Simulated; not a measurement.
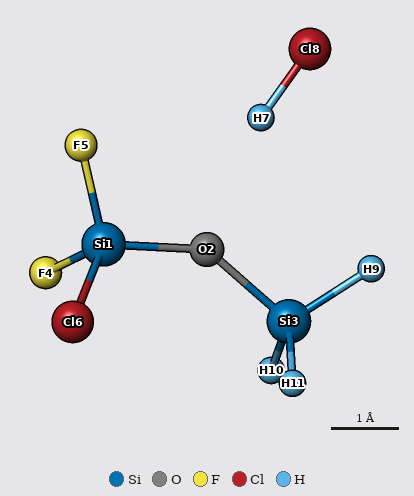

Figure 1. The structure as given in the input (ball-and-stick view, seen at a tilt; atoms are numbered from 1 in the order of the input). Bond lengths as drawn: Cl–H 1.28 Å, Cl–Si 2.01 Å, F–Si 1.57 Å, H–Si 1.48 Å and O–Si 1.60 to 1.67 Å.

Single-point calculation of Si$_{2}$H$_{4}$Cl$_{2}$OF$_{2}$

Si$_{2}$H$_{4}$Cl$_{2}$OF$_{2}$, computed with RKS PBE0-D4/def2-TZVPP.

The geometry is the reactant side of a reaction. The reaction was set up to form Si1–Cl8 and O2–H7 and to break Si1–O2 and H7–Cl8 (atoms counted from 1 in the order of the input); sticks are drawn by distance alone. The geometry comes from this level: PBE0-D4/def2-TZVP.

### The program's output
```
Functional definition: PBE0
  name "PBE0"
  cite "Adamo & Barone, J. Chem. Phys. 110, 6158 (1999) doi:10.1063/1.478522"
  cite "Perdew, Burke & Ernzerhof, Phys. Rev. Lett. 77, 3865 (1996) doi:10.1103/PhysRevLett.77.3865"
  parent pbe
  parameter a = 0.25
  parameter kappa = 0.804
  parameter beta = 0.06672455060314922
  exchange = (1 - a)*pbe_x(kappa = kappa, mu = beta*pi^2/3) + a*exact_x
  correlation = pbe_c(beta = beta)
1931 factors; their error is unknown
mean field evaluation 1: about -48330.7577 eV, gradient 6.5e1 eV
mean field evaluation 2: about -48322.2409 eV, gradient 9.7e1 eV
mean field evaluation 4: about -48336.6972 eV, gradient 4.4e0 eV
mean field evaluation 8: about -48336.7232 eV, gradient 4.8e-2 eV
mean field evaluation 16: about -48336.8458 eV, gradient 7.0e-5 eV
mean field -48336.84577553 eV, -1776.3463183598 hartree, gradient 7.0e-5 eV, S^2 0.000000; 0 other end points of the search recorded, 0 dependent functions left out
reference -48336.84581182 eV, -1776.3463196934 hartree; 46, 46 occupied and 271, 271 virtual orbitals, 1931 factors
Total energy: -48337.13467436 eV, -1776.3569351959 hartree
```

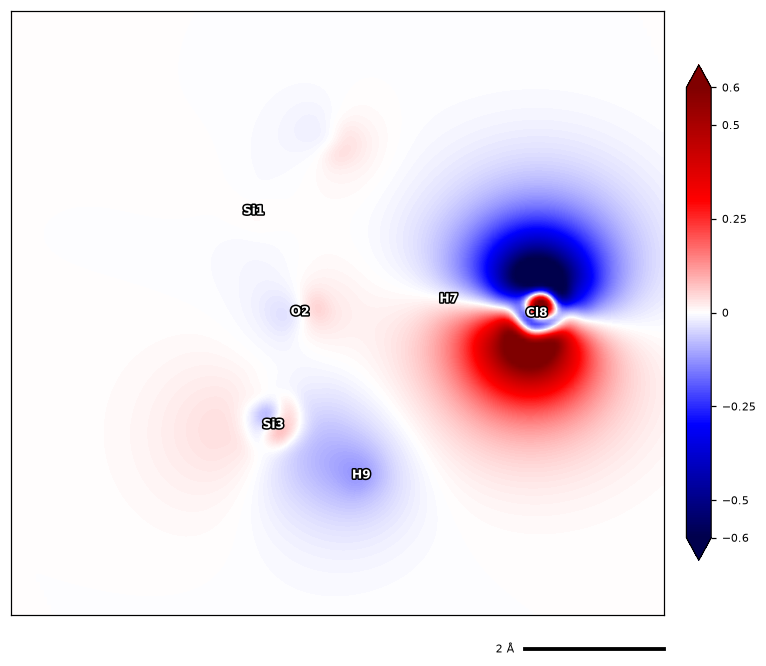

Figure 2. One frontier orbital on the plane of atoms Si1, O2 and Si3 (values in Å⁻³ᐟ²; the overall sign is arbitrary). The HOMO, at −9.19 eV.

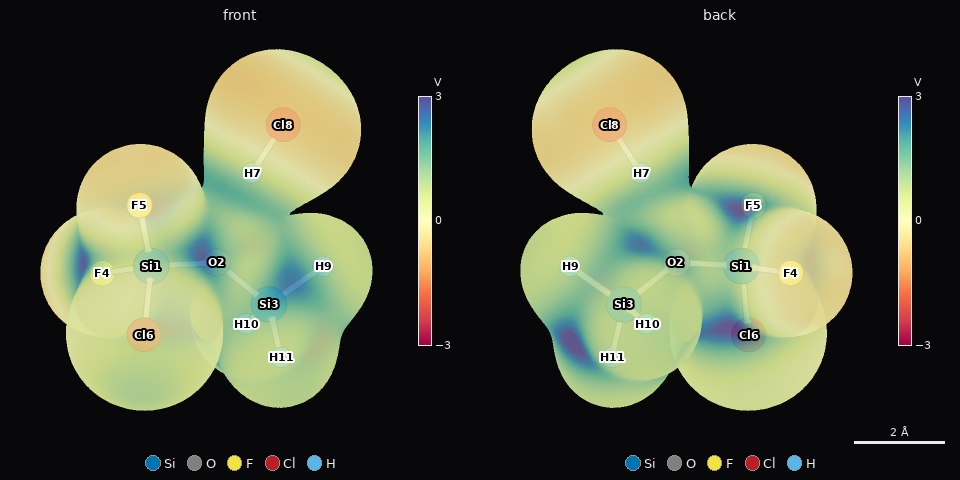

Figure 3. The electrostatic potential painted on the density surface at 0.004 e/bohr³, seen at a tilt and from behind; red is negative and blue positive.

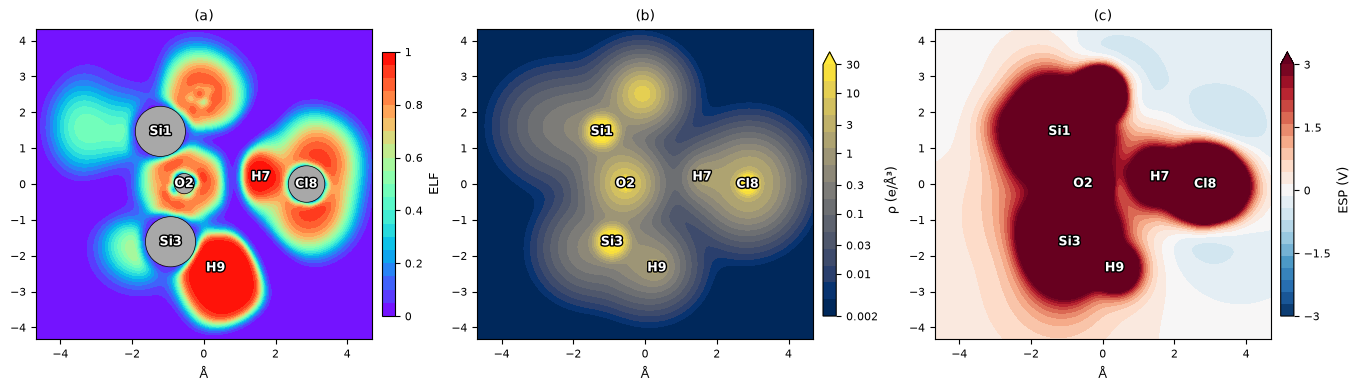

Figure 4. (a) ELF; (b) electron density; (c) molecular electrostatic potential on the plane of atoms Si1, O2 and Si3. Grey discs, where drawn, cover atomic cores. O2···H7 (2.15 Å): ρ is about 0.2 e/Å³ halfway, with its minimum of 0.11 e/Å³ about 1.3 Å from O; the ELF is only about 0.05 between them (a non-bonded, intermolecular contact). Cl–H (1.28 Å): ρ is about 2 e/Å³ halfway, with its minimum of 1.7 e/Å³ about 0.9 Å from Cl; the ELF climbs to about 1 towards the hydrogen, as it does in any bond to H. Si–H (1.48 Å): ρ at the midpoint is about 0.84 e/Å³; the ELF climbs to about 1 towards the hydrogen.

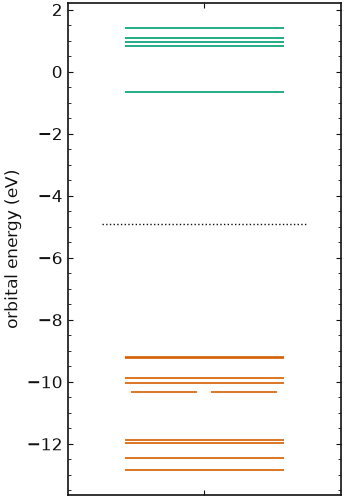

Figure 5. Orbital energies near the frontier; the dotted line parts filled from empty levels, and levels within 0.02 eV of each other stand side by side. Highest filled −9.19 eV, lowest empty −0.64 eV, 8.55 eV apart.

The run was set up as follows.

### Input file
```yaml
crystal:
  periodic: [false, false, false]
  atoms:
    - {symbol: Si, position_ang: [-0.710888, 0.009436, 1.468225]}
    - {symbol: O, position_ang: [-0.060528, -0.003447, 0.003241]}
    - {symbol: Si, position_ang: [0.528469, -1.034476, -1.164396]}
    - {symbol: F, position_ang: [-2.203221, -0.480336, 1.411091]}
    - {symbol: F, position_ang: [-0.711670, 1.493042, 1.981118]}
    - {symbol: Cl, position_ang: [0.305106, -1.155415, 2.754969]}
    - {symbol: H, position_ang: [0.252298, 2.020728, -0.665390]}
    - {symbol: Cl, position_ang: [0.525092, 3.087186, -1.326393]}
    - {symbol: H, position_ang: [1.161451, -0.184463, -2.193981]}
    - {symbol: H, position_ang: [-0.601723, -1.807169, -1.729301]}
    - {symbol: H, position_ang: [1.515615, -1.945086, -0.539183]}
basis:
  gaussian: {orbitals: def2-TZVPP}
hamiltonian: {xc: pbe0, dispersion: d4}
output: {orbitals: {seedname: orbitals}}
```

Run as:
```bash
dft run in.yaml --threads 4 --pin off --events-out ev --progress --plain --max-ram 66560MiB --backend cuda --devices 0, --max-vram 37GiB
```

### Results in brief

```csv
quantity,value
outcome,converged
total energy,−48337.1347 eV
mean-field energy,−48336.8458 eV
dispersion energy,−0.2889 eV
SCF solution under orbital rotations,stable
HOMO,−9.19 eV
LUMO,−0.64 eV
hardware,"4 CPU threads and a GPU, shared host"
wall time,6 s (CPU time 3.2 s; the host was busy)
peak memory,0.84 GiB
```

Hardware used: one NVIDIA H100 GPU, with 4 threads of AMD EPYC 7R13. The machine and GPU were shared, and the program was a development build.
